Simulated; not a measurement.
## Ge2Sb2Te5: single-point calculation

- system: Ge2Sb2Te5 (P-3m1, 9 atoms in the cell)
- method: DFT PBEsol, scalar-relativistic, plane waves, PAW, no spin polarisation

The structure derives from a Materials Project entry.

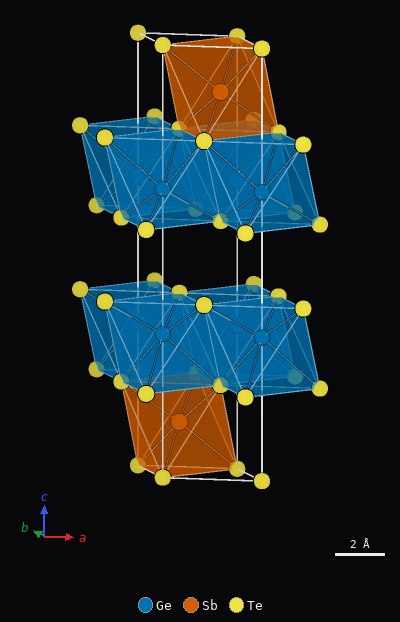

The structure (polyhedral view of the cell of the calculation, seen slightly off an axis; polyhedra are completed across the faces of the cell). An atom can appear more than once, as a periodic image.

The input:
```yaml
crystal:
  lattice:
    - [4.2648321257, 0.0, 0.0]
    - [-2.1324160628, 3.6934529637, 0.0]
    - [0.0, 0.0, 17.999105]
  atoms:
    - { symbol: Ge, position: [0.0, 0.0, 0.332252] }
    - { symbol: Ge, position: [0.0, 0.0, 0.667748] }
    - { symbol: Sb, position: [0.33333333, 0.66666667, 0.112658] }
    - { symbol: Sb, position: [0.66666667, 0.33333333, 0.887342] }
    - { symbol: Te, position: [0.0, 0.0, 0.0] }
    - { symbol: Te, position: [0.33333333, 0.66666667, 0.790108] }
    - { symbol: Te, position: [0.66666667, 0.33333333, 0.209892] }
    - { symbol: Te, position: [0.33333333, 0.66666667, 0.411045] }
    - { symbol: Te, position: [0.66666667, 0.33333333, 0.588955] }
basis:
  ecutwfc: 420
kpoints:
  mp_grid: { grid: [6, 6, 1] }
hamiltonian:
  xc: pbesol
scf:
  occupations: { method: gaussian, width: 0.1 }
output:
  forces: true
  stress: true
  eigenvalues: true
```

Command:
```bash
dft run input.yaml --threads 2 --pin off --max-ram 5120MiB --backend cpu --events-out ev --progress --plain --runs-dir out
```

Log:
```
Engine: dft, x86_64-unknown-linux-gnu
Pseudopotentials: kind: paw
Pseudopotential: Ge, paw, valence charge 14, recommended cutoff 420 eV (normal), Ge.paw
Pseudopotential: Sb, paw, valence charge 15, recommended cutoff 420 eV (normal), Sb.paw
Pseudopotential: Te, paw, valence charge 16, recommended cutoff 420 eV (normal), Te.paw
Functional definition: PBEsol
  exchange = pbesol_x
  correlation = pbesol_c
Crystal: 9 atoms, lattice volume = 283.521 Å³
Basis set: ecut = 420 eV, 5539 PW (Γ), exchange–correlation on 60×60×250 points (8 copies of the dense FFT grid, shifted against one another)
Bands: 83, of which v1, the nominal top of the filled ones, is band 69 counted from 1 (68 counted from 0)
Symmetry: 12 space group operations
Space group: P-3m1 (ITA 164), of the structure as read, at distance tolerance 6.6e-5 Å
k-points: 7 of 36
Non-local potential: Ge, projectors of the file, l = 0: 2, l = 1: 2, l = 2: 3, l = 3: 1
Non-local potential: Sb, projectors of the file, l = 0: 2, l = 1: 2, l = 2: 2, l = 3: 2
Non-local potential: Te, projectors of the file, l = 0: 2, l = 1: 2, l = 2: 2, l = 3: 2
PAW form: soft (Blöchl's): semilocal exchange-correlation on the pseudo side does not see the compensation charge
PAW frozen core: Ge, regenerated for the run's functional, and the local potential with it (the file was generated under x = pbe(κ = 0.804, μ = 0.2195149727645171), c = pbe(β = 0.06672455060314922))
PAW frozen core: Sb, regenerated for the run's functional, and the local potential with it (the file was generated under x = pbe(κ = 0.804, μ = 0.2195149727645171), c = pbe(β = 0.06672455060314922))
PAW frozen core: Te, regenerated for the run's functional, and the local potential with it (the file was generated under x = pbe(κ = 0.804, μ = 0.2195149727645171), c = pbe(β = 0.06672455060314922))
PAW one-centre angular grid: Ge, 590 points (default); XC on 64 Gauss nodes
PAW one-centre angular grid: Sb, 590 points (default); XC on 64 Gauss nodes
PAW one-centre angular grid: Te, 590 points (default); XC on 64 Gauss nodes
Initial density: superposition of atomic densities (neutral atoms: chi_scale 0, normalization atom), corrected by the library's trained network
Initial wavefunctions: pseudopotential atomic-orbital guess
Functional: x = pbesol(κ = 0.804, μ = 0.12345679012345678), c = pbesol(β = 0.046)
SCF iter   1: F=—  HF=-55831.431023 eV  |F-HF|=—  |Δ(HF+E_count)|=         —  Δρ=2.77e-3  dr2=1.14e-1  ethr=1.77e-3  ⟨swp⟩=7.4  Hψ=2269  notcnv=0  defer=1
preconditioner: auto → LDOS  [insulator: Δε(μ)=0.255 eV  Ē_g=8.138 eV  σ=0.100 eV  W_gap=0.92  n_scr=66 (ndim 8)  ℏωp=15.3 eV  f_vac=0.024  D(μ)=0.52/eV (n_scr^D=2)  ε∞_Penn≈4.5  β→1.0]
SCF iter   2: F=—  HF=-55831.421109 eV  |F-HF|=—  |Δ(HF+E_count)|=   9.91e-3  Δρ=1.93e-3  dr2=1.11e-1  ethr=8.26e-5  ⟨swp⟩=3.0  Hψ=1272  notcnv=0  defer=36
SCF iter   3: F=—  HF=-55831.408406 eV  |F-HF|=—  |Δ(HF+E_count)|=   1.27e-2  Δρ=4.74e-4  dr2=2.22e-3  ethr=8.04e-5  ⟨swp⟩=2.0  Hψ=633  notcnv=0  defer=36
SCF iter   4: F=—  HF=-55831.408267 eV  |F-HF|=—  |Δ(HF+E_count)|=   1.38e-4  Δρ=1.93e-4  dr2=1.28e-3  ethr=1.61e-6  ⟨swp⟩=2.0  Hψ=850  notcnv=0  defer=23
automatic band count: iteration 4 solves 81 bands in place of 83: the levels show a gap, and the empty bands left out lie too high to hold charge; the band table lists the bands solved (type scf.n_extra_bands for more)
SCF iter   5: F=—  HF=-55831.408158 eV  |F-HF|=—  |Δ(HF+E_count)|=   1.09e-4  Δρ=6.23e-5  dr2=4.83e-5  ethr=9.28e-7  ⟨swp⟩=2.0  Hψ=616  notcnv=0  defer=23
SCF iter   6: F=—  HF=-55831.407967 eV  |F-HF|=—  |Δ(HF+E_count)|=   1.91e-4  Δρ=1.65e-5  dr2=6.89e-7  ethr=3.50e-8  ⟨swp⟩=1.9  Hψ=633  notcnv=0  defer=1
SCF iter   7: F=-55831.407967 eV  HF=-55831.407967 eV  |F-HF|=9.69e-9  |Δ(HF+E_count)|=   2.26e-7  Δρ=4.63e-6  dr2=7.23e-8  ethr=7.25e-11  ⟨swp⟩=10.6  Hψ=2506  notcnv=0
SCF 1 converged in 7 iterations: F = -55831.407967 eV  dr2 = 7.23e-8
  greatest PAW one-centre occupation: 0.998 electrons in one spin orbital (limit 2), on the Ge atom at site 1 (counted from 0), in its partial waves of l = 2
SCF converged after 7 iterations
Free energy (F): -55831.407967 eV
Harris-Foulkes:  -55831.407967 eV  (|F-HF|=9.69e-9)
Internal energy: -55831.402510 eV  (E = F + TS)
E sigma→0 (E₀):  -55831.405239 eV
Entropy (-TS):   -0.005457 eV (-0.606 meV/atom)
Fermi energy:    8.705260 eV
--- Per-component energies (eV) ---
  E_band       = -2022.337394
  E_kinetic    = 1531.717798
  E_local      = -14988.281803  (includes V_loc(G=0)·N_el)
  E_nonlocal   = 18.281934
  E_hartree    = 7874.295947
  E_xc         = -1038.604551
  E_vxc        = -838.818046  (∫ρ·V_xc dr)
  E_paw        = -35868.946740  (= ΣΔE_a)
  E_vpaw       = -3493.825028  (= ΣTr[D̂ρ^β])
  E_aug_tail   = -0.000334  (compensation charges beyond the density's cutoff)
  E_ewald      = -13364.238424
  E_core_change = 4.373662  (= ΣΔE_core)
  E_smearing   = -0.005457  (= −TS)
  E_closure    = -0.000000  (closes the sum)
  Σ components = -55831.407967   (vs F -55831.407967, Δ=0.00e0)
--- Forces (eV/Å), atoms counted from 1 ---
  atom   1  Ge    -0.00000000     0.00000000     0.07860150
  atom   2  Ge     0.00000000    -0.00000000    -0.07860150
  atom   3  Sb    -0.00000000     0.00000000     0.06921917
  atom   4  Sb     0.00000000    -0.00000000    -0.06921917
  atom   5  Te     0.00000000    -0.00000000     0.00000000
  atom   6  Te    -0.00000000     0.00000000     0.11373920
  atom   7  Te     0.00000000    -0.00000000    -0.11373920
  atom   8  Te     0.00000000    -0.00000000    -0.14915739
  atom   9  Te    -0.00000000     0.00000000     0.14915739
  max |Σ_I F_I| component: 2.08e-17 eV/Å
--- Stress (GPa, compression-positive) ---
       -2.432800       0.000000      -0.000000
        0.000000      -2.432800      -0.000000
       -0.000000      -0.000000      -2.592537
  P = ⅓ Tr σ = -2.4860 GPa (-24.860 kbar)
--- Band table (eV; the first three rows and the last of 7) ---
  k-point 0: bands = ["-28.6821", "-28.6821", "-28.6821", "-28.6821", "-28.6805", "-28.6805", "-28.6795", "-28.6795", "-28.6795", "-28.6795", "-28.4480", "-28.4364", "-28.4364", "-28.3970", "-28.3970", "-28.1636", "-28.1636", "-28.1635", "-28.1635", "-28.1331", "-28.1331", "-28.1319", "-28.1319", "-28.1218", "-28.1216", "-21.1546", "-21.1546", "-21.1541", "-21.1541", "-21.1485", "-21.1482", "-21.1474", "-21.1474", "-21.1474", "-21.1474", "-16.1706", "-16.1706", "-16.1706", "-16.1706", "-16.1587", "-16.1587", "-16.1587", "-16.1587", "-16.1543", "-16.1543", "-4.7762", "-4.3952", "-3.7783", "-3.3421", "-3.1483", "-0.6239", "0.5525", "2.1092", "2.2129", "5.7907", "6.3936", "6.3936", "6.5371", "6.5371", "6.5534", "7.0841", "7.0841", "7.1130", "7.1130", "7.2754", "7.2754", "7.3348", "7.4966", "8.4946", "8.7696", "8.7696", "8.8683", "9.6726", "9.6726", "9.7023", "10.4489", "10.5458", "10.5458", "10.7520", "10.9428", "10.9428"]
  k-point 1: bands = ["-28.6822", "-28.6822", "-28.6820", "-28.6820", "-28.6803", "-28.6803", "-28.6795", "-28.6795", "-28.6792", "-28.6792", "-28.4478", "-28.4366", "-28.4365", "-28.3970", "-28.3966", "-28.1636", "-28.1634", "-28.1631", "-28.1630", "-28.1332", "-28.1332", "-28.1321", "-28.1319", "-28.1216", "-28.1214", "-21.1549", "-21.1545", "-21.1533", "-21.1530", "-21.1484", "-21.1480", "-21.1478", "-21.1477", "-21.1475", "-21.1473", "-16.1710", "-16.1710", "-16.1699", "-16.1699", "-16.1591", "-16.1591", "-16.1587", "-16.1587", "-16.1539", "-16.1539", "-4.5283", "-4.1634", "-3.5611", "-3.1381", "-2.9989", "-0.5893", "0.4311", "1.7192", "1.8928", "4.7279", "5.2253", "5.3827", "5.7416", "5.7547", "5.8511", "6.0879", "6.7171", "6.7490", "6.8561", "7.0490", "7.3072", "7.6467", "7.7405", "8.5985", "8.8957", "9.0957", "9.4593", "10.0509", "10.0514", "10.3966", "10.5520", "11.0544", "11.0692", "11.3266", "11.5652", "11.6636"]
  k-point 2: bands = ["-28.6824", "-28.6824", "-28.6819", "-28.6819", "-28.6802", "-28.6802", "-28.6792", "-28.6792", "-28.6786", "-28.6786", "-28.4474", "-28.4368", "-28.4365", "-28.3969", "-28.3957", "-28.1636", "-28.1634", "-28.1623", "-28.1621", "-28.1334", "-28.1334", "-28.1325", "-28.1318", "-28.1211", "-28.1210", "-21.1557", "-21.1554", "-21.1510", "-21.1506", "-21.1498", "-21.1492", "-21.1481", "-21.1474", "-21.1463", "-21.1460", "-16.1720", "-16.1720", "-16.1687", "-16.1687", "-16.1598", "-16.1598", "-16.1588", "-16.1588", "-16.1531", "-16.1531", "-3.8347", "-3.5460", "-3.0064", "-2.7005", "-2.6288", "-0.8005", "-0.2321", "0.9297", "1.0410", "3.2733", "4.0203", "4.5317", "4.8593", "5.0580", "5.4811", "5.5253", "6.0574", "6.0729", "6.4398", "6.4707", "6.6055", "7.0409", "7.4284", "7.8595", "9.0320", "9.3005", "9.7016", "10.0140", "10.4819", "10.7265", "10.8088", "11.2602", "11.6175", "11.6659", "12.1558", "12.7779"]
  k-point 6: bands = ["-28.6821", "-28.6821", "-28.6821", "-28.6821", "-28.6795", "-28.6795", "-28.6788", "-28.6788", "-28.6788", "-28.6788", "-28.4471", "-28.4368", "-28.4368", "-28.3960", "-28.3960", "-28.1628", "-28.1624", "-28.1624", "-28.1624", "-28.1338", "-28.1329", "-28.1329", "-28.1320", "-28.1207", "-28.1207", "-21.1533", "-21.1533", "-21.1523", "-21.1519", "-21.1492", "-21.1489", "-21.1489", "-21.1486", "-21.1455", "-21.1455", "-16.1716", "-16.1716", "-16.1691", "-16.1691", "-16.1596", "-16.1596", "-16.1595", "-16.1595", "-16.1526", "-16.1526", "-2.7902", "-2.7902", "-2.6111", "-2.1991", "-2.1991", "-1.2510", "-1.2510", "0.2151", "0.2483", "3.2765", "3.5780", "3.5780", "4.0558", "4.1523", "4.1523", "5.3045", "5.3045", "5.5268", "5.8311", "5.8311", "6.4227", "7.3543", "7.3543", "7.6420", "9.3383", "9.3383", "9.3811", "11.2047", "11.3004", "11.3004", "11.8706", "11.8706", "12.1458", "13.0924", "13.1091", "13.1091"]
```

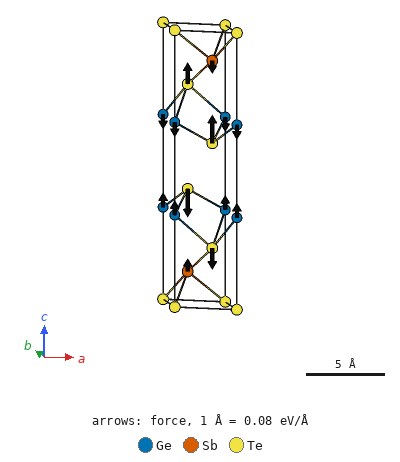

Forces on the atoms as black arrows (ball-and-stick view of the cell of the calculation, seen slightly off an axis). The largest act on Te8, Te9 (0.15 eV/Å); Te6, Te7 (0.11 eV/Å); Ge1, Ge2 (0.08 eV/Å); Sb3, Sb4 (0.07 eV/Å). Atoms are counted from 1 in the order of the input and aren't labelled in the picture. The geometry is not a stationary point of this energy.

Results in brief:

- outcome: converged
- space group (tolerance 0.01 Å): P-3m1 (164)
- electrons treated: 138
- free energy: −55831.4080 eV
- Fermi energy: 8.705 eV
- gap on the k-point mesh: 0.17 eV
- pressure: −2.49 GPa
- largest force (length of the vector): 0.149 eV/Å
- hardware: 2 threads of Intel Xeon @ 2.90GHz (Ice Lake), 192 GiB of memory available, shared host
- wall time: 4.5 s (CPU time 8.4 s)
- peak memory: 0.76 GiB
